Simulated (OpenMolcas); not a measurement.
# Multiconfigurational calculation for Ni³⁺

System: Ni³⁺, among 4 point charges of −0.75 e at 2.04 Å, tetrahedron (Td), whose field is part of the energies.
Method: state-averaged CASSCF, active space 7 electrons in the shell 3d, basis ANO-RCC-VDZP, DKH2 scalar Hamiltonian, spin-orbit coupling by RASSI with atomic mean-field integrals (OpenMolcas).

The input:
```
&GATEWAY
Coord
1

Ni 0.0 0.0 0.0
Basis=ANO-RCC-VDZP
Group=NoSym
NoMove
AngMom=0.0 0.0 0.0
AMFI
XField
4 Angstrom 0
1.177795 1.177795 1.177795 -0.750000
1.177795 -1.177795 -1.177795 -0.750000
-1.177795 1.177795 -1.177795 -0.750000
-1.177795 -1.177795 1.177795 -0.750000
&SEWARD
&RASSCF
FileOrb=start.orb
Symmetry=1
Spin=4
nActEl=7 0 0
Inactive=9
Ras2=5
CIRoot=10 10 1
SDav=10
CIMx=300
Iter=120 100
PrWF=0.3
OrbListing=Nothing
MaxOrb=0
>>> COPY $Project.JobIph JOB001
&RASSCF
FileOrb=start.orb
Symmetry=1
Spin=2
nActEl=7 0 0
Inactive=9
Ras2=5
CIRoot=40 40 1
SDav=40
CIMx=300
Iter=120 100
PrWF=0.3
OrbListing=Nothing
MaxOrb=0
>>> COPY $Project.JobIph JOB002
&RASSI
NrOfJobIphs=2 10 40
1 2 3 4 5 6 7 8 9 10
1 2 3 4 5 6 7 8 9 10 11 12 13 14 15 16 17 18 19 20 21 22 23 24 25 26 27
28 29 30 31 32 33 34 35 36 37 38 39 40
IphNames
JOB001
JOB002
EJob
SpinOrbit
DIPRint=1.0
SOCoupling=1000.0
Subsets=2
Property=9
'ANGMOM' 1 'ANGMOM' 2 'ANGMOM' 3 'MLTPL  1' 1 'MLTPL  1' 2 'MLTPL  1' 3
'AMFI' 1 'AMFI' 2 'AMFI' 3
SOProperty=3
'ANGMOM' 1 'ANGMOM' 2 'ANGMOM' 3
```

The file start.orb holds starting orbitals from an earlier step. A driver script formed the levels outside the program, from RASSI's spin-orbit matrix and the active-space energies, averaged over the components of each term or state.

Hardware: 1 thread of Arm Neoverse N1, 98 GiB of memory available, shared host.

Run as:
```bash
OMP_NUM_THREADS=1 MOLCAS_MEM=1689 MOLCAS_PROJECT=a pymolcas a.inp > a.log  # once for each step of the input, in one work folder
```

Log (extracts):
```
--- SEWARD ---
Basis set label: NI.ANO-RCC...5S4P2D1F.

      Electronic valence basis set:
      ------------------
      Associated Effective Charge  28.000000 au
      Associated Actual Charge     28.000000 au
      Nuclear Model: Point charge

      Shell  nPrim  nBasis  Cartesian Spherical Contaminant
         s      21       5        X
         p      15       4        X
         d      10       2                 X
         f       6       1                 X
                  Relativistic Douglas-Kroll-Hess integrals:
                    - DKH order of Hamiltonian: 2
                    - DKH order of Properties : 0
                  Atomic mean-field integrals
--- RASSCF ---
Wave function specifications:
      -----------------------------

      Number of closed shell electrons          18
      Number of electrons in active shells       7
      Max number of holes in RAS1 space          0
      Max nr of electrons in RAS3 space          0
      Number of inactive orbitals                9
      Number of active orbitals                  5
      Number of secondary orbitals              20
      Spin quantum number                      1.5
      State symmetry                             1
Orbital specifications:
      -----------------------

      Symmetry species                           1
                                                 a
      Frozen orbitals                            0
      Inactive orbitals                          9
      Active orbitals                            5
      RAS1 orbitals                              0
      RAS2 orbitals                              5
      RAS3 orbitals                              0
      Secondary orbitals                        20
      Deleted orbitals                           0
      Number of basis functions                 34
      Number of CSFs                            10
      Number of root(s) required                10
      Iter CI   SX   CI       RASSCF       Energy    max ROT     max BLB   max BLB  Level Ln srch  Step   QN
          iter iter root      energy       change     param      element    value   shift minimum  type update
 Nr of preliminary CI iterations:   1
      Total energies have been shifted. Add                -1000.00 au
        1   1    6    0  -518.85803925    0.00E+00  -1.59E-01*  11  24 1  6.29E-01*  0.00   0.00    SX    NO
        2   1    7    0  -519.17118891   -3.13E-01*  7.75E-02    7  20 1  4.31E-01*  0.00   0.00    SX    NO
        3   1    6    0  -519.21147486   -4.03E-02* -6.25E-02    9  22 1 -2.30E-01*  0.00   0.00    SX    NO
        4   1    6    0  -519.23306242   -2.16E-02*  4.62E-02    9  22 1  1.82E-01*  0.00   0.00    SX    NO
        5   1    6    0  -519.24178344   -8.72E-03*  1.85E-02    8  21 1 -1.37E-01*  0.00   0.56    LS   YES
        6   1    6    0  -519.25613348   -1.44E-02*  2.13E-03   13  26 1  1.02E-02*  0.00   1.09    QN   YES
        7   1    4    0  -519.25624759   -1.14E-04*  5.25E-05    7  20 1  8.46E-04*  0.00   0.98    QN   YES
        8   1    3    0  -519.25624781   -2.26E-07* -7.76E-06    7  20 1  9.28E-05   0.00   1.12    QN   YES
        9   1    2    0  -519.25624782   -3.78E-09  -2.90E-07   11  24 1  1.19E-06   0.00   1.01    QN   YES
      Convergence after  9 iterations
       10   1    2    0  -519.25624782   -1.82E-12  -2.90E-07    7  20 1 -1.10E-07   0.00   1.01    QN   YES
      Natural orbitals and occupation numbers for root  1
      sym 1:   1.000000   1.000000   2.000000   1.000000   2.000000
      Natural orbitals and occupation numbers for root  2
      sym 1:   1.228690   1.000000   1.771310   1.771310   1.228690
      Natural orbitals and occupation numbers for root  3
      sym 1:   1.718033   1.000000   1.718033   1.281967   1.281967
::    RASSCF root number  1 Total energy:  -1519.28781090
::    RASSCF root number  2 Total energy:  -1519.28560700
::    RASSCF root number  3 Total energy:  -1519.28560700
::    RASSCF root number  4 Total energy:  -1519.28560700
::    RASSCF root number  5 Total energy:  -1519.28385020
::    RASSCF root number  6 Total energy:  -1519.28385020
::    RASSCF root number  7 Total energy:  -1519.28385020
::    RASSCF root number  8 Total energy:  -1519.18876522
::    RASSCF root number  9 Total energy:  -1519.18876522
::    RASSCF root number 10 Total energy:  -1519.18876522
--- RASSCF ---
Wave function specifications:
      -----------------------------

      Number of closed shell electrons          18
      Number of electrons in active shells       7
      Max number of holes in RAS1 space          0
      Max nr of electrons in RAS3 space          0
      Number of inactive orbitals                9
      Number of active orbitals                  5
      Number of secondary orbitals              20
      Spin quantum number                      0.5
      State symmetry                             1
Orbital specifications:
      -----------------------

      Symmetry species                           1
                                                 a
      Frozen orbitals                            0
      Inactive orbitals                          9
      Active orbitals                            5
      RAS1 orbitals                              0
      RAS2 orbitals                              5
      RAS3 orbitals                              0
      Secondary orbitals                        20
      Deleted orbitals                           0
      Number of basis functions                 34
      Number of CSFs                            40
      Number of root(s) required                40
      Iter CI   SX   CI       RASSCF       Energy    max ROT     max BLB   max BLB  Level Ln srch  Step   QN
          iter iter root      energy       change     param      element    value   shift minimum  type update
 Nr of preliminary CI iterations:   1
      Total energies have been shifted. Add                -1000.00 au
        1   1    5    0  -519.11667853    0.00E+00   6.05E-03   10  23 1 -1.78E-02*  0.00   0.00    SX    NO
        2   1    6    0  -519.11691156   -2.33E-04* -3.50E-03    9  20 1 -1.66E-02*  0.00   0.00    SX    NO
        3   1    6    0  -519.11697027   -5.87E-05* -2.98E-03    9  20 1  1.09E-02*  0.00   0.00    SX    NO
        4   1    6    0  -519.11700511   -3.48E-05* -2.35E-03    9  20 1 -9.06E-03*  0.00   0.00    SX    NO
        5   1    5    0  -519.11702760   -2.25E-05* -1.04E-03    9  20 1  7.18E-03*  0.00   0.56    LS   YES
        6   1    4    0  -519.11706689   -3.93E-05* -7.12E-06   10  23 1 -3.33E-05   0.00   1.00    QN   YES
        7   1    3    0  -519.11706690   -1.28E-09  -3.50E-07    9  20 1 -3.29E-06   0.00   1.04    QN   YES
      Convergence after  7 iterations
        8   1    3    0  -519.11706690   -6.82E-12  -3.50E-07    9  20 1 -4.84E-07   0.00   1.04    QN   YES
      Natural orbitals and occupation numbers for root  1
      sym 1:   1.333333   1.333333   1.333333   1.500000   1.500000
      Natural orbitals and occupation numbers for root  2
      sym 1:   1.579303   1.323461   1.296964   1.445681   1.354591
      Natural orbitals and occupation numbers for root  3
      sym 1:   1.337965   1.520194   1.294593   1.342880   1.504368
::    RASSCF root number  1 Total energy:  -1519.18834948
::    RASSCF root number  2 Total energy:  -1519.18827662
::    RASSCF root number  3 Total energy:  -1519.18827662
::    RASSCF root number  4 Total energy:  -1519.18827662
::    RASSCF root number  5 Total energy:  -1519.18826672
::    RASSCF root number  6 Total energy:  -1519.18826672
::    RASSCF root number  7 Total energy:  -1519.18777583
::    RASSCF root number  8 Total energy:  -1519.18777583
::    RASSCF root number  9 Total energy:  -1519.18777583
::    RASSCF root number 10 Total energy:  -1519.15732589
::    RASSCF root number 11 Total energy:  -1519.15732589
::    RASSCF root number 12 Total energy:  -1519.15732589
::    RASSCF root number 13 Total energy:  -1519.15644768
::    RASSCF root number 14 Total energy:  -1519.15644768
::    RASSCF root number 15 Total energy:  -1519.15644768
::    RASSCF root number 16 Total energy:  -1519.15555115
::    RASSCF root number 17 Total energy:  -1519.15555115
::    RASSCF root number 18 Total energy:  -1519.15550947
::    RASSCF root number 19 Total energy:  -1519.15550947
::    RASSCF root number 20 Total energy:  -1519.15550947
::    RASSCF root number 21 Total energy:  -1519.15531221
::    RASSCF root number 22 Total energy:  -1519.15531221
::    RASSCF root number 23 Total energy:  -1519.15531221
::    RASSCF root number 24 Total energy:  -1519.14499896
::    RASSCF root number 25 Total energy:  -1519.14499896
::    RASSCF root number 26 Total energy:  -1519.14499896
::    RASSCF root number 27 Total energy:  -1519.14447255
::    RASSCF root number 28 Total energy:  -1519.14447255
::    RASSCF root number 29 Total energy:  -1519.06054651
::    RASSCF root number 30 Total energy:  -1519.06024746
--- RASSI ---
SPIN-FREE ENERGIES:
  (Shifted by EMIN (a.u.) =      -1519.2878109002)

 SF State       Relative EMIN(au)   Rel lowest level(eV)    D:o, cm**(-1)      L_eff

     1             0.0000000000        0.0000000000              0.0000         3.0
     2             0.0022038962        0.0599710700            483.6993         3.0
     3             0.0022038962        0.0599710700            483.6993         3.0
     4             0.0022038962        0.0599710700            483.6993         3.0
     5             0.0039607026        0.1077762093            869.2738         3.0
     6             0.0039607026        0.1077762093            869.2738         3.0
     7             0.0039607026        0.1077762093            869.2738         3.0
     8             0.0990456846        2.6951703795          21738.0151         1.0
     9             0.0990456846        2.6951703795          21738.0151         1.0
    10             0.0990456846        2.6951703795          21738.0151         1.0
    11             0.0994614232        2.7064832038          21829.2592         4.0
    12             0.0995342794        2.7084657222          21845.2493         4.0
    13             0.0995342794        2.7084657222          21845.2493         4.0
    14             0.0995342794        2.7084657222          21845.2493         4.0
    15             0.0995441803        2.7087351397          21847.4223         4.0
    16             0.0995441803        2.7087351397          21847.4223         4.0
    17             0.1000350741        2.7220930392          21955.1610         4.0
    18             0.1000350741        2.7220930392          21955.1610         4.0
    19             0.1000350741        2.7220930392          21955.1610         4.0
    20             0.1304850138        3.5506781099          28638.1503         4.0
    21             0.1304850138        3.5506781099          28638.1503         4.0
    22             0.1304850138        3.5506781099          28638.1503         4.0
    23             0.1313632162        3.5745752137          28830.8934         5.0
    24             0.1313632162        3.5745752137          28830.8934         5.0
    25             0.1313632162        3.5745752137          28830.8934         5.0
    26             0.1322597465        3.5989710466          29027.6591         5.0
    27             0.1322597465        3.5989710466          29027.6591         5.0
    28             0.1323014321        3.6001053696          29036.8080         4.3
    29             0.1323014321        3.6001053696          29036.8080         4.3
    30             0.1323014321        3.6001053696          29036.8080         4.3
    31             0.1324986894        3.6054730147          29080.1010         3.9
    32             0.1324986894        3.6054730147          29080.1010         3.9
    33             0.1324986894        3.6054730147          29080.1010         3.9
    34             0.1428119442        3.8861109741          31343.5988         2.0
    35             0.1428119442        3.8861109741          31343.5988         2.0
    36             0.1428119442        3.8861109741          31343.5988         2.0
    37             0.1433383520        3.9004352598          31459.1320         2.0
    38             0.1433383520        3.9004352598          31459.1320         2.0
    39             0.2272643880        6.1841790412          49878.7678         3.0
    40             0.2275634413        6.1923166980          49944.4024         3.0
Eigenvalues of complex Hamiltonian:
   -----------------------------------
  (Shifted by EMIN (a.u.) =      -1519.2878109002)

 SO State       Relative EMIN(au)   Rel lowest level(eV)    D:o, cm**(-1)     J-value

     1            -0.0042450615        0.0000000000              0.0000         3.7
     2            -0.0042450615        0.0000000000              0.0000         3.5
     3            -0.0042450615        0.0000000000              0.0000         3.5
     4            -0.0042450615        0.0000000000              0.0000         3.5
     5            -0.0026608166        0.0431094996            347.7016         3.1
     6            -0.0026608166        0.0431094995            347.7016         3.7
     7            -0.0026608166        0.0431094996            347.7016         3.6
     8            -0.0026608166        0.0431094995            347.7016         3.8
     9            -0.0020841352        0.0588017993            474.2685         3.6
    10            -0.0020841352        0.0588017993            474.2685         3.6
    11             0.0024922568        0.1833317711           1478.6705         2.8
    12             0.0024922568        0.1833317711           1478.6705         2.8
    13             0.0025327684        0.1844341461           1487.5617         2.6
    14             0.0025327684        0.1844341461           1487.5617         3.0
    15             0.0025327684        0.1844341461           1487.5617         2.9
    16             0.0025327684        0.1844341461           1487.5617         2.5
    17             0.0025862431        0.1858892674           1499.2981         2.8
    18             0.0025862431        0.1858892674           1499.2981         2.8
    19             0.0062904186        0.2866850189           2312.2706         1.5
    20             0.0062904186        0.2866850189           2312.2706         1.7
    21             0.0062904186        0.2866850189           2312.2706         2.3
    22             0.0062904186        0.2866850189           2312.2706         2.4
    23             0.0074310514        0.3177232184           2562.6106         2.0
    24             0.0074310514        0.3177232184           2562.6106         2.0
    25             0.0096769987        0.3788385567           3055.5390         1.3
    26             0.0096769987        0.3788385567           3055.5390         1.3
    27             0.0096769987        0.3788385567           3055.5390         1.3
    28             0.0096769987        0.3788385567           3055.5390         1.1
    29             0.0965776887        2.7435267967          22128.0359         3.6
    30             0.0965776887        2.7435267967          22128.0359         3.6
    31             0.0967531650        2.7483017516          22166.5485         3.8
    32             0.0967531650        2.7483017516          22166.5485         3.1
    33             0.0967531650        2.7483017516          22166.5485         3.2
    34             0.0967531650        2.7483017516          22166.5485         4.0
    35             0.0970224944        2.7556305767          22225.6595         2.5
    36             0.0970224944        2.7556305767          22225.6595         2.5
    37             0.0970224944        2.7556305767          22225.6595         1.6
    38             0.0970224944        2.7556305767          22225.6595         1.6
    39             0.0970240934        2.7556740892          22226.0104         2.0
    40             0.0970240934        2.7556740892          22226.0104         2.0
    41             0.0974591174        2.7675116940          22321.4872         3.4
Weights of the five most important spin-orbit-free states for each spin-orbit state.

 SO State  Total energy (au)           Spin-free states, spin, and weights
 -------------------------------------------------------------------------------------------------------
    1        -0.004245       1 1.5  0.5315    4 1.5  0.2127    2 1.5  0.1479    3 1.5  0.0412    5 1.5  0.0226
    2        -0.004245       1 1.5  0.5315    3 1.5  0.2422    4 1.5  0.0856    2 1.5  0.0740    6 1.5  0.0215
    3        -0.004245       1 1.5  0.5315    4 1.5  0.1540    2 1.5  0.1373    3 1.5  0.1105    7 1.5  0.0222
    4        -0.004245       1 1.5  0.5315    2 1.5  0.1766    3 1.5  0.1417    4 1.5  0.0835    6 1.5  0.0241
    5        -0.002661       4 1.5  0.2506    2 1.5  0.1927    5 1.5  0.1698    3 1.5  0.1548    6 1.5  0.1475
    6        -0.002661       2 1.5  0.2703    3 1.5  0.2391    5 1.5  0.1481    6 1.5  0.1315    7 1.5  0.1175
    7        -0.002661       4 1.5  0.2881    3 1.5  0.1864    6 1.5  0.1396    5 1.5  0.1337    7 1.5  0.1237
    8        -0.002661       3 1.5  0.2171    2 1.5  0.2109    7 1.5  0.2085    4 1.5  0.1702    6 1.5  0.1108
    9        -0.002084       6 1.5  0.2369    7 1.5  0.2369    5 1.5  0.2369    4 1.5  0.0954    3 1.5  0.0954
   10        -0.002084       6 1.5  0.2369    7 1.5  0.2369    5 1.5  0.2369    4 1.5  0.0954    3 1.5  0.0954
   11         0.002492       3 1.5  0.2375    2 1.5  0.2375    4 1.5  0.2375    5 1.5  0.0955    7 1.5  0.0955
   12         0.002492       3 1.5  0.2375    2 1.5  0.2375    4 1.5  0.2375    5 1.5  0.0955    7 1.5  0.0955
```

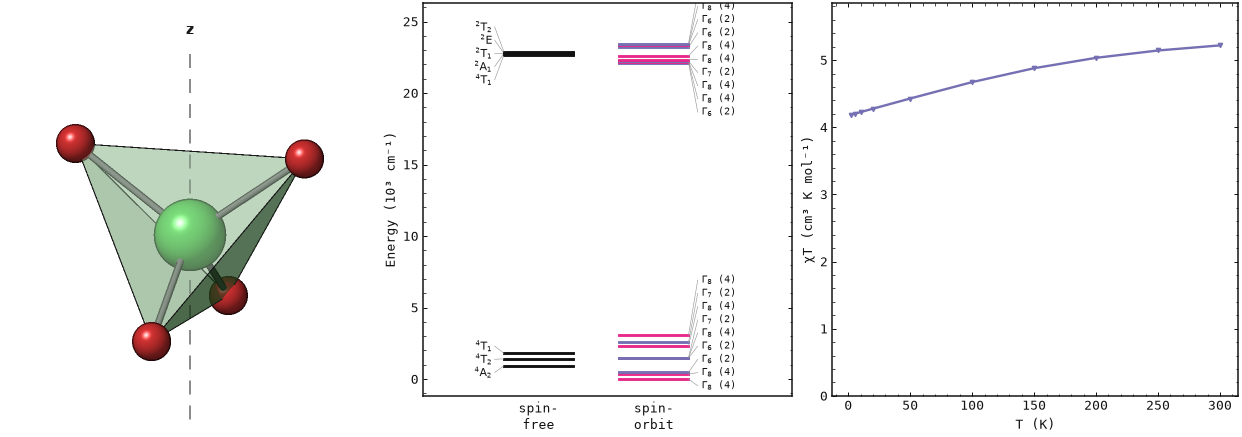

Figure 1. Ni³⁺ (3d⁷) among 4 point charges of −0.75 e at 2.04 Å, arranged as: tetrahedron (Td), with its levels and susceptibility. Labels give the representation in O, Td, D4 or D3 as the site allows (double group for half-integer spin) where it could be assigned and, in brackets, the degeneracy; spin-free states, where drawn, share the zero of the spin-orbit levels. Powder susceptibility by Van Vleck's formula. The ground level is Γ₈, 4-fold degenerate, 100 % from states of spin multiplicity 4. The next level lies at 348 cm⁻¹ (Γ₈). The lowest spin-free state is ⁴A₂, from the free-ion F term; of the same spin there follow at 484 cm⁻¹ (⁴T₂), 869 cm⁻¹ (⁴T₁) and 21,700 cm⁻¹ (⁴T₁) above it. A ligand-field fit to the spin-free states gives |10Dq| = 454 cm⁻¹, B = 1,410 and C = 5,220 cm⁻¹ (rms misfit 20 cm⁻¹). χT is 4.19 cm³ K mol⁻¹ at 2 K and 5.22 at 300 K, an effective moment of 6.46 μB.

Results in brief:

| quantity | value |
| --- | --- |
| outcome | converged |
| energy of the lowest spin-free term | −1519.28781 hartree |
| energy of the lowest spin-orbit level | −1519.29206 hartree |
| largest spread among components of a term | 0.0 cm⁻¹ |
| wall time | 16 s |

Remarks:

Without dynamic correlation the splittings between terms come out too large, often by 20 to 50 %. To bear in mind: point charges lack covalency, field too small at true ligand charges.
